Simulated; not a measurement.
# C3H9AlSi: single points with varied inputs, part 2 of 2

Gaussian basis; the settings change from run to run.

### Step 8. r2SCANh/aug-cc-pVDZ

Set apart from the defaults: atoms shaken by 0.15 Å, D4 dispersion, relativity set to none.

Input file in.yaml:

```yaml
crystal:
  periodic: [false, false, false]
  atoms:
    - {symbol: C, position_ang: [-0.527300, 1.579497, 1.157182]}
    - {symbol: C, position_ang: [-0.009770, 0.458359, 0.845529]}
    - {symbol: C, position_ang: [1.593506, 0.307878, 0.946347]}
    - {symbol: Si, position_ang: [-0.997896, -0.793168, 0.167680]}
    - {symbol: Al, position_ang: [-0.500954, -0.782921, -2.587110]}
    - {symbol: H, position_ang: [-1.690315, 2.011827, 0.741725]}
    - {symbol: H, position_ang: [0.083431, 2.476889, 1.751862]}
    - {symbol: H, position_ang: [2.117577, -0.146567, -0.282095]}
    - {symbol: H, position_ang: [2.135588, 0.622328, 1.528319]}
    - {symbol: H, position_ang: [1.684847, -0.664782, 1.305776]}
    - {symbol: H, position_ang: [-0.737762, -2.205058, 0.664783]}
    - {symbol: H, position_ang: [-2.581262, -0.372942, -0.131246]}
    - {symbol: H, position_ang: [1.002488, -0.820033, -2.859301]}
    - {symbol: H, position_ang: [-1.710106, -1.230915, -3.551812]}
basis:
  gaussian: {orbitals: aug-cc-pVDZ}
hamiltonian: {xc: {name: r2SCANh}, dispersion: d4, pseudopotentials: {relativity: none}}
output: {forces: true}
```

On the command line:

```console
$ dft run in.yaml --threads 4 --pin off --events-out ev --progress --plain --max-ram 10444MiB
```

Log:

```text
Functional definition: r2SCANh
  name "r2SCANh"
  cite "Bursch, Neugebauer, Ehlert & Grimme, J. Chem. Phys. 156, 134105 (2022) doi:10.1063/5.0086040"
  cite "Furness, Kaplan, Ning, Perdew & Sun, J. Phys. Chem. Lett. 11, 8208 (2020) doi:10.1021/acs.jpclett.0c02405"
  cite "Furness, Kaplan, Ning, Perdew & Sun, J. Phys. Chem. Lett. 11, 9248 (2020) doi:10.1021/acs.jpclett.0c03077"
  parent r2scan
  parameter a = 0.1
  parameter k0 = 0.174
  parameter k1 = 0.065
  parameter a1 = 4.9479
  exchange = (1 - a)*r2scan_x(k0 = k0, k1 = k1, a1 = a1) + a*exact_x
  correlation = r2scan_c
2020 factors; integrals over basis functions are off by at most 6.4e-4 eV
mean field evaluation 1: about -17706.1653 eV, gradient 7.4e1 eV
mean field evaluation 2: about -17622.4450 eV, gradient 1.5e2 eV
mean field evaluation 4: about -17720.8684 eV, gradient 1.6e1 eV
mean field evaluation 8: about -17721.6317 eV, gradient 7.6e-1 eV
mean field evaluation 16: about -17721.6354 eV, gradient 1.3e-4 eV
mean field -17721.63537742 eV, -651.2580879644 hartree, gradient 2.3e-5 eV, S^2 0.000000; 0 other end points of the search recorded, 0 dependent functions left out
the calculation of the forces begins
reference -17721.63543103 eV, -651.2580899346 hartree; 27, 27 occupied and 177, 177 virtual orbitals, 2020 factors
Total energy: -17721.72968733 eV, -651.2615537895 hartree
Atom 0 at    -0.527300     1.579497     1.157182 Å, force    -3.627774     8.548297     1.475648 eV/Å
Atom 1 at    -0.009770     0.458359     0.845529 Å, force     5.963990    -0.509090     0.458916 eV/Å
Atom 2 at     1.593506     0.307878     0.946347 Å, force   -11.576098    -9.360797   -15.065089 eV/Å
Atom 3 at    -0.997896    -0.793168     0.167680 Å, force    -3.165955    -2.331082    -4.594556 eV/Å
Atom 4 at    -0.500954    -0.782921    -2.587110 Å, force    -1.040408    -0.888842     2.091241 eV/Å
Atom 5 at    -1.690315     2.011827     0.741725 Å, force     3.267555    -1.730946     1.791576 eV/Å
Atom 6 at     0.083431     2.476889     1.751862 Å, force    -1.474419    -2.231968    -1.896936 eV/Å
Atom 7 at     2.117577    -0.146567    -0.282095 Å, force    -1.512849     2.334880     3.579790 eV/Å
Atom 8 at     2.135588     0.622328     1.528319 Å, force    10.547413     8.630055    10.941610 eV/Å
Atom 9 at     1.684847    -0.664782     1.305776 Å, force    -0.098089    -2.896688     0.802690 eV/Å
Atom 10 at    -0.737762    -2.205058     0.664783 Å, force    -0.258451     0.454409     0.075633 eV/Å
Atom 11 at    -2.581262    -0.372942    -0.131246 Å, force     1.803966    -0.559862     1.131885 eV/Å
Atom 12 at     1.002488    -0.820033    -2.859301 Å, force     0.915305     0.221132    -0.687056 eV/Å
Atom 13 at    -1.710106    -1.230915    -3.551812 Å, force     0.255813     0.320503    -0.105352 eV/Å
Dipole moment:     0.163021     0.136932     0.032486 e Å
```

It took 2.8 s on 4 threads of AMD EPYC 9R45, shared host; peak memory 0.76 GiB.

Largest force 21.180 eV/Å, dipole 1.03 D.

### Step 9. PBEsol/aug-cc-pVTZ

Set apart from the defaults: D4 dispersion.

Input file in.yaml:

```yaml
crystal:
  periodic: [false, false, false]
  atoms:
    - {symbol: C, position_ang: [-0.370317, 1.593729, 1.264991]}
    - {symbol: C, position_ang: [0.053191, 0.425194, 0.785007]}
    - {symbol: C, position_ang: [1.474242, -0.026497, 0.939240]}
    - {symbol: Si, position_ang: [-1.125333, -0.687365, -0.162223]}
    - {symbol: Al, position_ang: [-0.450713, -0.902806, -2.518293]}
    - {symbol: H, position_ang: [-1.399353, 1.921945, 1.160569]}
    - {symbol: H, position_ang: [0.302671, 2.268910, 1.790399]}
    - {symbol: H, position_ang: [1.942309, -0.204101, -0.034901]}
    - {symbol: H, position_ang: [2.074550, 0.712118, 1.476401]}
    - {symbol: H, position_ang: [1.526747, -0.973370, 1.486229]}
    - {symbol: H, position_ang: [-1.108341, -2.052058, 0.454497]}
    - {symbol: H, position_ang: [-2.511586, -0.155290, -0.021074]}
    - {symbol: H, position_ang: [1.078895, -0.723131, -2.923104]}
    - {symbol: H, position_ang: [-1.500062, -1.226480, -3.668941]}
basis:
  gaussian: {orbitals: aug-cc-pVTZ}
hamiltonian: {xc: {name: PBEsol}, dispersion: d4}
output: {forces: true}
```

Launched as before.

Log:

```text
Functional definition: PBEsol
  name "PBEsol"
  cite "Perdew et al., Phys. Rev. Lett. 100, 136406 (2008) doi:10.1103/PhysRevLett.100.136406"
  cite "Perdew, Burke & Ernzerhof, Phys. Rev. Lett. 77, 3865 (1996) doi:10.1103/PhysRevLett.77.3865"
  parent pbesol
  exchange = pbesol_x
  correlation = pbesol_c
1853 factors; their error is unknown
mean field evaluation 1: about -17660.8311 eV, gradient 8.1e1 eV
mean field evaluation 2: about -17543.1120 eV, gradient 1.9e2 eV
mean field evaluation 4: about -17676.3819 eV, gradient 2.2e1 eV
mean field evaluation 8: about -17677.7412 eV, gradient 2.8e-1 eV
mean field evaluation 16: about -17677.7010 eV, gradient 1.0e-3 eV
mean field -17677.70103746 eV, -649.6435307505 hartree, gradient 1.2e-5 eV, S^2 0.000000; 0 other end points of the search recorded, 0 dependent functions left out
the calculation of the forces begins
reference -17677.70112710 eV, -649.6435340449 hartree; 27, 27 occupied and 418, 418 virtual orbitals, 1853 factors
Total energy: -17677.81459438 eV, -649.6477038905 hartree
Atom 0 at    -0.370317     1.593729     1.264991 Å, force    -0.082556     0.119406     0.039768 eV/Å
Atom 1 at     0.053191     0.425194     0.785007 Å, force     0.244876    -0.294352    -0.081830 eV/Å
Atom 2 at     1.474242    -0.026497     0.939240 Å, force    -0.304727     0.077910    -0.038720 eV/Å
Atom 3 at    -1.125333    -0.687365    -0.162223 Å, force     0.155628     0.070926    -0.188847 eV/Å
Atom 4 at    -0.450713    -0.902806    -2.518293 Å, force    -0.057101     0.001494     0.190628 eV/Å
Atom 5 at    -1.399353     1.921945     1.160569 Å, force    -0.330885     0.099682    -0.038561 eV/Å
Atom 6 at     0.302671     2.268910     1.790399 Å, force     0.229022     0.201302     0.164130 eV/Å
Atom 7 at     1.942309    -0.204101    -0.034901 Å, force     0.132092    -0.069302    -0.279795 eV/Å
Atom 8 at     2.074550     0.712118     1.476401 Å, force     0.164488     0.224463     0.157815 eV/Å
Atom 9 at     1.526747    -0.973370     1.486229 Å, force     0.021524    -0.275173     0.141438 eV/Å
Atom 10 at    -1.108341    -2.052058     0.454497 Å, force     0.000122    -0.226785     0.086639 eV/Å
Atom 11 at    -2.511586    -0.155290    -0.021074 Å, force    -0.231053     0.081570     0.027310 eV/Å
Atom 12 at     1.078895    -0.723131    -2.923104 Å, force     0.180348     0.024282    -0.045904 eV/Å
Atom 13 at    -1.500062    -1.226480    -3.668941 Å, force    -0.121777    -0.035422    -0.134072 eV/Å
Dipole moment:     0.114537     0.036106     0.061333 e Å
```

Run time: 2.9 s. Hardware: 4 threads of AMD EPYC 9R45, shared host; peak memory 0.99 GiB.

Largest force 0.392 eV/Å, dipole 0.65 D.

### Step 10. rPW86-PBE/def2-SVP

This run has density fitting with cc-pVTZ-jkfit, a grid of angular degree 23, a point charge of 2.00 e beside it, D3(BJ) with three-body dispersion, relativity set to none.

Changes to in.yaml since step 9:

```diff
@@ -18,4 +18,3 @@
 basis:
-  gaussian: {orbitals: aug-cc-pVTZ}
-hamiltonian: {xc: {name: PBEsol}, dispersion: d4}
-output: {forces: true}
+  gaussian: {orbitals: def2-SVP, fitting: {mean_field: cc-pVTZ-jkfit}, final_grid: {core_spheres: 8, valence_spheres: 7, degree: 23}, point_charges: [{charge: 2.00, position_ang: [4.807, -0.329, 0.561]}]}
+hamiltonian: {xc: {name: rPW86-PBE}, dispersion: d3bjatm, pseudopotentials: {relativity: none}}
```

Launched as before.

Log:

```text
Functional definition: rPW86-PBE
  name "rPW86-PBE"
  cite "Murray, Lee & Langreth, J. Chem. Theory Comput. 5, 2754 (2009) doi:10.1021/ct900365q"
  cite "Perdew, Burke & Ernzerhof, Phys. Rev. Lett. 77, 3865 (1996) doi:10.1103/PhysRevLett.77.3865"
  parent pbe
  exchange = rpw86_x
  correlation = pbe_c
749 factors; integrals over basis functions are off by at most 1.4e-1 eV
mean field evaluation 1: about -17735.6941 eV, gradient 6.5e1 eV
mean field evaluation 2: about -17662.9662 eV, gradient 1.4e2 eV
mean field evaluation 4: about -17747.7068 eV, gradient 9.9e0 eV
mean field evaluation 8: about -17747.9764 eV, gradient 9.1e-2 eV
mean field evaluation 16: about -17747.9756 eV, gradient 6.0e-5 eV
mean field -17747.97559940 eV, -652.2260732678 hartree, gradient 6.0e-5 eV, S^2 0.000000; 0 other end points of the search recorded, 0 dependent functions left out
reference -17747.97573604 eV, -652.2260782896 hartree; 27, 27 occupied and 96, 96 virtual orbitals, 749 factors
Total energy: -17748.30721394 eV, -652.2382598774 hartree
```

Wall time 0.3 s (4 threads of AMD EPYC 9R45, shared host).

### Step 11. All runs side by side

| level | charge | multiplicity | geometry | functions | energy (eV) | time |
| --- | --- | --- | --- | --- | --- | --- |
| PBE0/def2-TZVPP | 0 | 1 | relaxed | 303 | -17722.551 | 2.2 s |
| B2GP-PLYP/cc-pVTZ-DK | 0 | 1 | scaled | 284 | -17746.104 | 24 s |
| SPW92/6-31++G** | 0 | 1 | relaxed | 157 | -17638.771 | 0.6 s |
| r2SCAN0/def2-TZVP | 0 | 3 | scaled | 221 | -17722.313 | 3.8 s |
| SPW92/6-31G | 0 | 1 | relaxed | 71 | -17636.460 | 0.25 s |
| wB97X-V/6-31++G** | 0 | 1 | relaxed | 157 | -17727.455 | 2.4 s |
| r2SCANh/aug-cc-pVDZ | 0 | 1 | shaken | 204 | -17721.730 | 2.8 s |
| PBEsol/aug-cc-pVTZ | 0 | 1 | relaxed | 445 | -17677.815 | 2.9 s |
| rPW86-PBE/def2-SVP | 0 | 1 | relaxed, point charge | 123 | -17748.307 | 0.3 s |

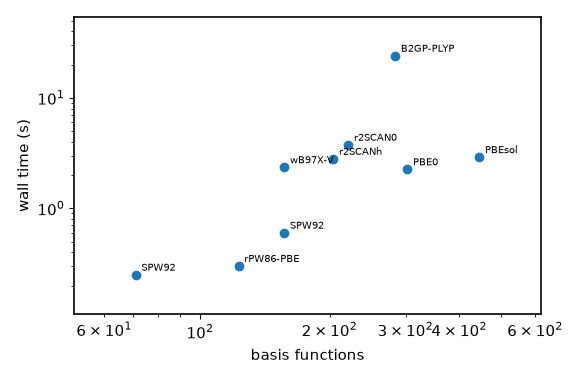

Wall time against the number of basis functions (shared host).

### Step 12. Summary of results

The summary covers parts 1 to 2.

| quantity | value |
| --- | --- |
| runs | 9 |
| quickest | SPW92/6-31G, 0.25 s |
| slowest | B2GP-PLYP/cc-pVTZ-DK, 24 s |
| spread of total energies, same state and geometry | 91.0 eV |
| dipole, same state and geometry | 0.58 to 0.65 D |

In words: B2GP-PLYP/cc-pVTZ-DK took 96 times as long as SPW92/6-31G. The jobs differ in tasks and options as well as level. Total energies at one charge and spin differ by 91 eV between levels, so only differences within one level mean anything. At the PBE0-D4/def2-TZVP geometry and in the same state, the sound runs without point charges leave forces up to 0.68 eV/Å (SPW92/6-31++G**), against 21.2 eV/Å where the atoms were moved. At that geometry and state the dipole changes by 12 % between the lowest and highest value.
